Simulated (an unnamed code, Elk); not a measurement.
## ZnBr2 (model structure) sheet: optical absorption

Wanted: the polarisability per area and the absorbance of a ZnBr2 (model structure) sheet. The cell was made here by substitution or stacking, whether or not such a phase is known. The cell is first relaxed with the unnamed code.

Calculated with Elk 11.2.3 (patched build); DFT, PBE, all-electron APW+lo, Dirac cores, scalar-relativistic bands, independent-particle optical response without local fields.

### 1. Set-up

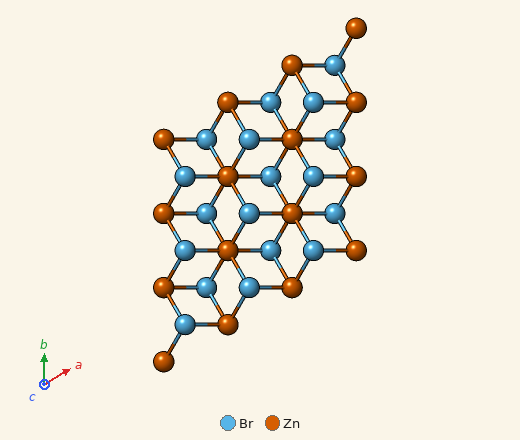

The cell as given, from above (bromine blue, zinc orange). 3×3×1 cells are drawn. Some periodic images of atoms are drawn too.

The cell holds 3 atoms: 2 Br and 1 Zn. Cell: a = 3.718 Å, b = 3.718 Å, c = 29.575 Å, α = 90.0°, β = 90.0°, γ = 60.0°. All Mn replaced by Zn in a single layer of MnBr2. Vacuum lies along c. The height across the vacuum is the one that the program set for its solve, not the one typed.

### 2. Relaxation

The structure was built or cut out here, so it is relaxed before any spectrum is computed.

This step: DFT, PBE, plane-wave PAW, default files, scalar-relativistic, relaxation (unnamed code).

input.yaml reads:

```yaml
crystal:
  lattice:
    - [3.7180892369, 5.8e-09, 0.0]
    - [1.8590446134, 3.2199597356, 0.0]
    - [0.0, 0.0, 19.00877751]
  atoms:
    - { symbol: Br, position: [0.6666666667, 0.6666666667, 0.42405312] }
    - { symbol: Br, position: [0.3333333333, 0.3333333333, 0.57594688] }
    - { symbol: Zn, position: [0.0, 0.0, 0.5] }
  periodic: [true, true, false]
kpoints:
  mp_grid: { grid: [7, 7, 1] }
scf:
  occupations: { method: fermi_dirac, width: 0.05 }
hamiltonian:
  xc: pbe
output:
  forces: true
  stress: true
relax:
  f_tol: 0.02
  max_steps: 50
  cell: {}
```

On the command line:

```
$ dft run input.yaml --threads 4 --pin off --max-ram 8192MiB --backend cpu --events-out ev --progress --plain --runs-dir out
```

Numbers of over 12 decimals in the logs are rounded to 6 here.

The program printed:

```text
Warning: crystal.periodic: the lattice vector that does not repeat stood 0.000° off the slab's normal, 19.009 Å along it as the deck builds it. The run solves the slab on a vector along the normal, 29.575 Å long, with every atom where it was (on the deck's vector they left 16.12 Å outside them, and the widest stretch free of ions among them is 1.44 Å). A fractional position that the run reports is one of the run's ce [...]
crystal.periodic: the lattice vector that does not repeat stood 0.000° off the slab's normal, 19.009 Å along it as the deck builds it. The run solves the slab on a vector along the normal, 29.575 Å long, with every atom where it was (on the deck's vector they left 16.12 Å outside them, and the widest stretch free of ions among them is 1.44 Å). A fractional position that the run reports is one of the run's cell, which [...]
Engine: dft, aarch64-unknown-linux-gnu
Pseudopotentials: kind: paw
Pseudopotential: Br, paw, valence charge 7, recommended cutoff 420 eV (normal), Br.paw
Pseudopotential: Zn, paw, valence charge 12, recommended cutoff 420 eV (normal), Zn.paw
Functional definition: PBE
  parameter kappa = 0.804
  parameter beta = 0.066725
  exchange = pbe_x(kappa = kappa, mu = beta*pi^2/3)
  correlation = pbe_c(beta = beta)
Crystal: 3 atoms, lattice volume = 354.070 Å³
Basis set: ecut = 420 eV, 6927 PW (Γ), exchange–correlation on 50×50×400 points (8 copies of the dense FFT grid, shifted against one another)
Bands: 17, of which v1, the nominal top of the filled ones, is band 13 counted from 1 (12 counted from 0)
Symmetry: 12 space group operations
Space group: P-3m1 (ITA 164), of the structure as read, at distance tolerance 7.1e-5 Å
k-points: 8 of 49
Non-local potential: Br, projectors of the file, l = 0: 2, l = 1: 2, l = 2: 2
Non-local potential: Zn, projectors of the file, l = 0: 2, l = 1: 2, l = 2: 3, l = 3: 1
PAW form: soft (Blöchl's): semilocal exchange-correlation on the pseudo side does not see the compensation charge
PAW one-centre angular grid: Br, 110 points (default); XC on 64 Gauss nodes
PAW one-centre angular grid: Zn, 590 points (default); XC on 64 Gauss nodes
Initial density: superposition of atomic densities (neutral atoms: chi_scale 0, normalization atom), corrected by the library's trained network
Initial wavefunctions: pseudopotential atomic-orbital guess
Functional: x = pbe(κ = 0.804, μ = 0.219515), c = pbe(β = 0.066725)
SCF iter   1: F=—  HF=-8887.793438 eV  |F-HF|=—  |Δ(HF+E_count)|=         —  Δρ=5.54e-4  dr2=1.63e-3  ethr=1.77e-3  ⟨swp⟩=15.6  Hψ=1388  notcnv=0
preconditioner: auto → none  [insulator: Δε(μ)=3.706 eV  Ē_g=11.674 eV  σ=0.050 eV  W_gap=1.00  n_scr=16 (ndim 8)  ℏωp=10.1 eV  f_vac=0.770  D(μ)=0.00/eV (n_scr^D=0)  ε∞_Penn≈1.7]
SCF iter   2: F=—  HF=-8887.796557 eV  |F-HF|=—  |Δ(HF+E_count)|=   3.12e-3  Δρ=4.05e-4  dr2=1.87e-3  ethr=6.29e-6  ⟨swp⟩=3.5  Hψ=475  notcnv=0
SCF iter   3: F=—  HF=-8887.796211 eV  |F-HF|=—  |Δ(HF+E_count)|=   3.46e-4  Δρ=1.80e-4  dr2=8.68e-5  ethr=6.29e-6  ⟨swp⟩=2.5  Hψ=217  notcnv=0
SCF iter   4: F=—  HF=-8887.796466 eV  |F-HF|=—  |Δ(HF+E_count)|=   2.56e-4  Δρ=7.17e-5  dr2=5.45e-5  ethr=3.34e-7  ⟨swp⟩=3.4  Hψ=364  notcnv=0
SCF iter   5: F=—  HF=-8887.796453 eV  |F-HF|=—  |Δ(HF+E_count)|=   1.37e-5  Δρ=3.23e-5  dr2=5.04e-6  ethr=2.09e-7  ⟨swp⟩=2.8  Hψ=249  notcnv=0
SCF iter   6: F=—  HF=-8887.796452 eV  |F-HF|=—  |Δ(HF+E_count)|=   9.29e-7  Δρ=7.77e-6  dr2=5.35e-7  ethr=1.94e-8  ⟨swp⟩=3.0  Hψ=290  notcnv=0
SCF iter   7: F=-8887.796452 eV  HF=-8887.796452 eV  |F-HF|=5.63e-8  |Δ(HF+E_count)|=   1.65e-7  Δρ=3.40e-6  dr2=8.93e-8  ethr=3.85e-10  ⟨swp⟩=4.9  Hψ=790  notcnv=0
SCF 1 converged in 7 iterations: F = -8887.796452 eV  dr2 = 8.93e-8
  greatest PAW one-centre occupation: 0.990 electrons in one spin orbital (limit 2), on the Zn atom at site 2 (counted from 0), in its partial waves of l = 2
relax step   1: F+E_penalty+E_count = -8887.79645192 eV  Δ(F+E_penalty+E_count) = +0.000e0 eV  max|allowed force component| = 5.005e-1 eV/Å  Δτ_max = 0.0000 Å  P = +2.147 N/m  Ω = 354.070 Å³  fix = [c, alpha, beta]  reactions: c +0.000 N/m  (7 SCF iters, dr2 threshold 1.00e-7 eV, accepted)
Crystal: 3 atoms, lattice volume = 358.962 Å³
Basis set: ecut = 420 eV, 7047 PW (Γ), exchange–correlation on 50×50×400 points (8 copies of the dense FFT grid, shifted against one another)
Initial density: handed on by an earlier stage of this run
Initial wavefunctions: those handed on with the density
iter 1 solved again at ethr=5.24e-5 eV; its pass at ethr=3.10e-3 eV (dr2=1.36e-2 eV) is discarded
SCF iter   1: F=—  HF=-8887.834860 eV  |F-HF|=—  |Δ(HF+E_count)|=         —  Δρ=1.44e-3  dr2=1.20e-2  ethr=5.24e-5  ⟨swp⟩=2.5  Hψ=1154  notcnv=0
preconditioner: auto → none  [insulator: Δε(μ)=3.478 eV  Ē_g=11.397 eV  σ=0.050 eV  W_gap=1.00  n_scr=16 (ndim 8)  ℏωp=10.0 eV  f_vac=0.763  D(μ)=0.00/eV (n_scr^D=0)  ε∞_Penn≈1.8]
SCF iter   2: F=—  HF=-8887.832647 eV  |F-HF|=—  |Δ(HF+E_count)|=   2.21e-3  Δρ=7.11e-4  dr2=3.57e-3  ethr=4.62e-5  ⟨swp⟩=2.5  Hψ=229  notcnv=0
SCF iter   3: F=—  HF=-8887.831904 eV  |F-HF|=—  |Δ(HF+E_count)|=   7.43e-4  Δρ=3.68e-4  dr2=5.18e-4  ethr=1.37e-5  ⟨swp⟩=2.1  Hψ=212  notcnv=0
SCF iter   4: F=—  HF=-8887.831882 eV  |F-HF|=—  |Δ(HF+E_count)|=   2.22e-5  Δρ=1.33e-4  dr2=5.88e-5  ethr=1.99e-6  ⟨swp⟩=2.6  Hψ=218  notcnv=0
SCF iter   5: F=—  HF=-8887.831862 eV  |F-HF|=—  |Δ(HF+E_count)|=   1.98e-5  Δρ=3.35e-5  dr2=3.59e-6  ethr=2.26e-7  ⟨swp⟩=2.4  Hψ=211  notcnv=0
SCF iter   6: F=-8887.831862 eV  HF=-8887.831862 eV  |F-HF|=4.74e-8  |Δ(HF+E_count)|=   4.17e-7  Δρ=4.13e-6  dr2=7.12e-8  ethr=1.15e-9  ⟨swp⟩=5.8  Hψ=869  notcnv=0
SCF 2 converged in 6 iterations: F = -8887.831862 eV  dr2 = 7.12e-8
  greatest PAW one-centre occupation: 0.989 electrons in one spin orbital (limit 2), on the Zn atom at site 2 (counted from 0), in its partial waves of l = 2
relax step   2: F+E_penalty+E_count = -8887.83186200 eV  Δ(F+E_penalty+E_count) = -3.541e-2 eV  max|allowed force component| = 2.263e-1 eV/Å  Δτ_max = 0.0945 Å  P = +0.387 N/m  Ω = 358.962 Å³  energy of the carried Pulay correction = -2.996e-4 eV  fix = [c, alpha, beta]  reactions: c +0.000 N/m  (6 SCF iters, dr2 threshold 3.00e-7 eV, accepted)
Crystal: 3 atoms, lattice volume = 364.745 Å³
Basis set: ecut = 420 eV, 7155 PW (Γ), exchange–correlation on 50×50×400 points (8 copies of the dense FFT grid, shifted against one another)
iter 1 solved again at ethr=7.47e-6 eV; its pass at ethr=3.10e-3 eV (dr2=1.94e-3 eV) is discarded
SCF iter   1: F=—  HF=-8887.846879 eV  |F-HF|=—  |Δ(HF+E_count)|=         —  Δρ=6.76e-4  dr2=2.21e-3  ethr=7.47e-6  ⟨swp⟩=3.9  Hψ=1205  notcnv=0
preconditioner: auto → none  [insulator: Δε(μ)=3.517 eV  Ē_g=11.460 eV  σ=0.050 eV  W_gap=1.00  n_scr=16 (ndim 8)  ℏωp=9.9 eV  f_vac=0.767  D(μ)=0.00/eV (n_scr^D=0)  ε∞_Penn≈1.7]
SCF iter   2: F=—  HF=-8887.846356 eV  |F-HF|=—  |Δ(HF+E_count)|=   5.23e-4  Δρ=2.91e-4  dr2=4.89e-4  ethr=7.47e-6  ⟨swp⟩=2.0  Hψ=186  notcnv=0
SCF iter   3: F=—  HF=-8887.846270 eV  |F-HF|=—  |Δ(HF+E_count)|=   8.55e-5  Δρ=1.49e-4  dr2=1.48e-4  ethr=1.88e-6  ⟨swp⟩=3.8  Hψ=282  notcnv=0
SCF iter   4: F=—  HF=-8887.846221 eV  |F-HF|=—  |Δ(HF+E_count)|=   4.96e-5  Δρ=5.63e-5  dr2=6.50e-6  ethr=5.67e-7  ⟨swp⟩=2.0  Hψ=224  notcnv=0
SCF iter   5: F=—  HF=-8887.846219 eV  |F-HF|=—  |Δ(HF+E_count)|=   1.86e-6  Δρ=2.42e-5  dr2=1.07e-6  ethr=2.50e-8  ⟨swp⟩=3.1  Hψ=284  notcnv=0
SCF iter   6: F=-8887.846219 eV  HF=-8887.846219 eV  |F-HF|=1.04e-8  |Δ(HF+E_count)|=   6.67e-8  Δρ=4.40e-6  dr2=3.80e-8  ethr=1.15e-9  ⟨swp⟩=6.8  Hψ=684  notcnv=0
SCF 3 converged in 6 iterations: F = -8887.846219 eV  dr2 = 3.80e-8
relax step   3: F+E_penalty+E_count = -8887.84621887 eV  Δ(F+E_penalty+E_count) = -1.436e-2 eV  max|allowed force component| = 3.092e-2 eV/Å  Δτ_max = 0.0413 Å  P = +0.286 N/m  Ω = 364.745 Å³  energy of the carried Pulay correction = -6.486e-4 eV  fix = [c, alpha, beta]  reactions: c +0.000 N/m  (6 SCF iters, dr2 threshold 3.00e-7 eV, accepted)
[...]
relax step   4: F+E_penalty+E_count = -8887.84776923 eV  Δ(F+E_penalty+E_count) = -1.550e-3 eV  max|allowed force component| = 1.003e-2 eV/Å  Δτ_max = 0.0135 Å  P = +0.084 N/m  Ω = 368.601 Å³  energy of the carried Pulay correction = -8.782e-4 eV  fix = [c, alpha, beta]  reactions: c +0.000 N/m  (5 SCF iters, dr2 threshold 1.23e-7 eV, accepted)
[...]
relax step   5: F+E_penalty+E_count = -8887.84780107 eV  Δ(F+E_penalty+E_count) = -3.185e-5 eV  max|allowed force component| = 6.421e-4 eV/Å  Δτ_max = 0.0000 Å  P = +0.007 N/m  Ω = 369.459 Å³  energy of the carried Pulay correction = -9.289e-4 eV  fix = [c, alpha, beta]  reactions: c +0.000 N/m  (5 SCF iters, dr2 threshold 1.06e-8 eV, accepted)
Basis set: ecut = 420 eV, 7263 PW (Γ), exchange–correlation on 54×54×400 points (8 copies of the dense FFT grid, shifted against one another)
Initial wavefunctions: pseudopotential atomic-orbital guess (no wavefunctions were taken with the density)
iter 1 solved again at ethr=3.63e-6 eV; its pass at ethr=3.10e-3 eV (dr2=9.45e-4 eV) is discarded
SCF iter   1: F=—  HF=-8887.844914 eV  |F-HF|=—  |Δ(HF+E_count)|=         —  Δρ=1.42e-4  dr2=2.01e-6  ethr=3.63e-6  ⟨swp⟩=4.5  Hψ=1808  notcnv=0
eigensolver tolerance schedule: the retry pair's looser diagonalisation over-reported the residual by 470.15 of it (diagonalisation noise at 1.23 of the residual, at the tolerance the schedule requests for it); recorded, not acted on — ethr = c·dr2/N_el stays at c = 1.0e-1
preconditioner: auto → none  [insulator: Δε(μ)=3.512 eV  Ē_g=11.436 eV  σ=0.050 eV  W_gap=1.00  n_scr=16 (ndim 8)  ℏωp=9.9 eV  f_vac=0.767  D(μ)=0.00/eV (n_scr^D=0)  ε∞_Penn≈1.7]
SCF iter   2: F=—  HF=-8887.847365 eV  |F-HF|=—  |Δ(HF+E_count)|=   2.45e-3  Δρ=7.67e-5  dr2=2.13e-6  ethr=7.71e-9  ⟨swp⟩=4.1  Hψ=412  notcnv=0
SCF iter   3: F=—  HF=-8887.848320 eV  |F-HF|=—  |Δ(HF+E_count)|=   9.55e-4  Δρ=2.85e-5  dr2=3.48e-7  ethr=7.71e-9  ⟨swp⟩=2.1  Hψ=237  notcnv=0
SCF iter   4: F=—  HF=-8887.848603 eV  |F-HF|=—  |Δ(HF+E_count)|=   2.83e-4  Δρ=4.21e-6  dr2=5.12e-8  ethr=1.34e-9  ⟨swp⟩=2.9  Hψ=294  notcnv=0
SCF iter   5: F=—  HF=-8887.848613 eV  |F-HF|=—  |Δ(HF+E_count)|=   9.69e-6  Δρ=1.92e-6  dr2=1.63e-9  ethr=1.97e-10  ⟨swp⟩=3.1  Hψ=254  notcnv=0
SCF iter   6: F=—  HF=-8887.848618 eV  |F-HF|=—  |Δ(HF+E_count)|=   4.91e-6  Δρ=5.01e-7  dr2=1.33e-10  ethr=6.28e-12  ⟨swp⟩=2.6  Hψ=249  notcnv=0
SCF iter   7: F=-8887.848619 eV  HF=-8887.848619 eV  |F-HF|=7.89e-8  |Δ(HF+E_count)|=   7.70e-7  Δρ=9.98e-8  dr2=8.77e-12  ethr=1.00e-12  ⟨swp⟩=7.4  Hψ=1051  notcnv=0
SCF 6 converged in 7 iterations: F = -8887.848619 eV  dr2 = 8.77e-12
relax step   6: F+E_penalty+E_count = -8887.84861863 eV  Δ(F+E_penalty+E_count) = -8.176e-4 eV  max|allowed force component| = 1.031e-3 eV/Å  Δτ_max = 0.0000 Å  P = +0.000 N/m  Ω = 369.459 Å³  fix = [c, alpha, beta]  reactions: c +0.000 N/m  stress off target by 4.26e-4 N/m on what of the cell is left free  SCF on the basis re-selected at this cell (its energy is not comparable with the rows above)  (7 SCF iters)
basis re-selected at this cell: Δ(F+E_penalty+E_count) = -8.176e-4 eV, ΔP = -0.006 N/m vs the last step (what re-selecting the basis moved, of the pressure what is left beyond the Pulay correction that the steps carried, after the strain that the cell walked since its last selection, with what the two solves' SCF thresholds leave and, on support functions, any second-order correction that the steps lacked; it is no measure of the basis error at this ecutwfc). The dense FFT grid was sized anew with the basis: this SCF ran on 27×27×200 points, the steps before it on 25×25×200, so part of this shift can come from that change (see relax.cell in the input reference). [rest of the remark cut]
SCF converged after 7 iterations
Free energy (F): -8887.848619 eV
Harris-Foulkes:  -8887.848619 eV  (|F-HF|=7.89e-8)
Internal energy: -8887.848619 eV  (E = F + TS)
E sigma→0 (E₀):  -8887.848619 eV
Fermi energy:    -5.295621 eV
--- Per-component energies (eV) ---
  E_band       = -310.096691
  E_kinetic    = 396.107689
  E_local      = -31739.137343  (includes V_loc(G=0)·N_el)
  E_nonlocal   = 759.257061
  E_hartree    = 15479.069736
  E_xc         = -663.772948
  E_vxc        = -256.073966  (∫ρ·V_xc dr)
  E_paw        = -6326.061643  (= ΣΔE_a)
  E_vpaw       = -428.389264  (= ΣTr[D̂ρ^β])
  E_aug_tail   = -0.000355  (compensation charges beyond the density's cutoff)
  E_ewald      = 13206.689184
  E_smearing   = -0.000000  (= −TS)
  E_closure    = 0.000000  (closes the sum)
  Σ components = -8887.848619   (vs F -8887.848619, Δ=0.00e0)
--- Forces (eV/Å), atoms counted from 1 ---
  atom   1  Br     0.00000000    -0.00000000     0.00103096
  atom   2  Br    -0.00000000     0.00000000    -0.00103096
  atom   3  Zn     0.00000000     0.00000000     0.00000000
  max |Σ_I F_I| component: 9.25e-18 eV/Å
--- 2D stress c σ (N/m, compression-positive) ---
        0.000426      -0.000000       0.000000
        0.000000       0.000426      -0.000000
        0.000000      -0.000000       0.000000
  P = ½ c Tr σ = 0.0004 N/m
--- Relaxed structure (5 steps of the walk, 5 accepted, 1 SCFs on fresh bases) ---
  F+E_penalty+E_count = -8887.84861863 eV   max|allowed force component| = 1.031e-3 eV/Å   (the final SCF, on the basis selected at the relaxed cell)
  cell:  # Å, volume = 369.4587 Å³
    - [3.798026, 5.94065146347995e-9, 0]
    - [1.899013, 3.289187, 0]
    - [0, 0, 29.574629]
  atoms:
    - { symbol: Br, position: [0.666667, 0.666667, 0.271209] }
    - { symbol: Br, position: [0.333333, 0.333333, 0.371530] }
    - { symbol: Zn, position: [0, 0, 0.321370] }
```

It took 4.8 s on 4 threads of Arm Neoverse V2, shared host; peak memory 0.58 GiB; 17 s of CPU time.

With the open boundary the program solves in a cell lengthened to 29.6 Å along the normal; volumes below are of that cell.

Step by step:

| step | energy less that of the first step (eV) | largest force component (eV/Å) | volume (Å³) |
| --- | --- | --- | --- |
| 1 | 0.0000 | 0.5005 | 354.07 |
| 2 | -0.0354 | 0.2263 | 358.96 |
| 3 | -0.0498 | 0.0309 | 364.75 |
| 4 | -0.0513 | 0.0100 | 368.60 |
| 5 | -0.0513 | 0.0006 | 369.46 |
| 6* | -0.0522 | 0.0010 | 369.46 |

Relaxation steps marked * repeat the geometry before them on a plane-wave basis chosen anew for their cell, so energy and pressure can jump there.

The run keeps the 12 symmetry operations that it works with, so distortions that break them were not tested.

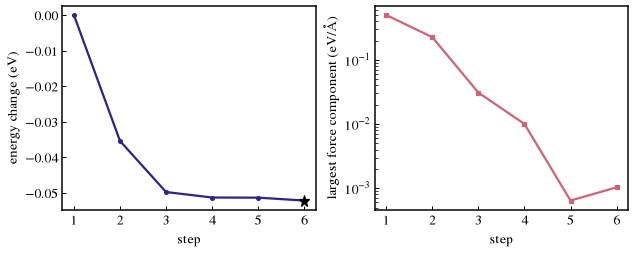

Energy and largest force along the relaxation. Stars mark steps on a basis chosen anew.

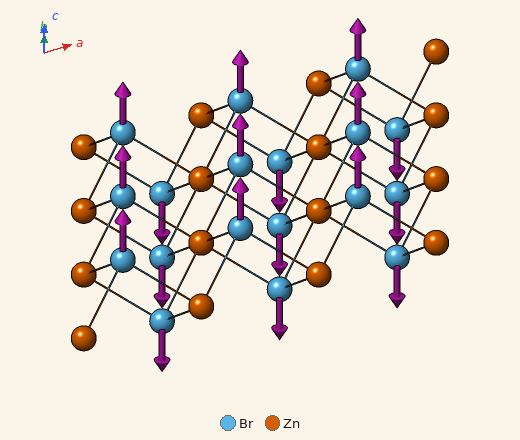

Displacements in the relaxation, exaggerated, measured against the changing cell; the longest in the cell stands for 0.04 Å. 3×3×1 cells are drawn. Some periodic images of atoms are drawn too.

| cell as run | before | after | change |
| --- | --- | --- | --- |
| a (Å) | 3.718 | 3.798 | +2.1 % |
| b (Å) | 3.718 | 3.798 | +2.1 % |

The atoms that moved most (Å, along periodic axes as changes of fractional coordinates times the final cell, across vacuum about the mean position):

| atom | dx | dy | dz | length |
| --- | --- | --- | --- | --- |
| Br2 | 0.000 | 0.000 | 0.040 | 0.040 |
| Br1 | 0.000 | 0.000 | -0.040 | 0.040 |

Final coordinates:

```cif
data_structure
_symmetry_space_group_name_H-M 'P 1'
_symmetry_Int_Tables_number 1
_cell_length_a 3.7980
_cell_length_b 3.7980
_cell_length_c 29.5746
_cell_angle_alpha 90.000
_cell_angle_beta 90.000
_cell_angle_gamma 60.000
_cell_volume 369.46
loop_
_atom_site_label
_atom_site_type_symbol
_atom_site_fract_x
_atom_site_fract_y
_atom_site_fract_z
_atom_site_occupancy
Br1 Br 0.66667 0.66667 0.27121 1
Br2 Br 0.33333 0.33333 0.37153 1
Zn3 Zn 0.00000 0.00000 0.32137 1
```

The relaxation ends with a largest force component of 0.0010 eV/Å.

[end of part 1 of 2]

[Machine, clock and banner lines and Python warnings are left out of the logs.]

[Logs are printed without paths, hosts, clocks, repeated set-up lines and the standing remarks that a program may print on its own settings, such as how far it seeks lower states.]

[Hosts, paths, dates, database ids (printed as entryN), source tags and the programs' standing remarks are cut or masked in the printed files.]
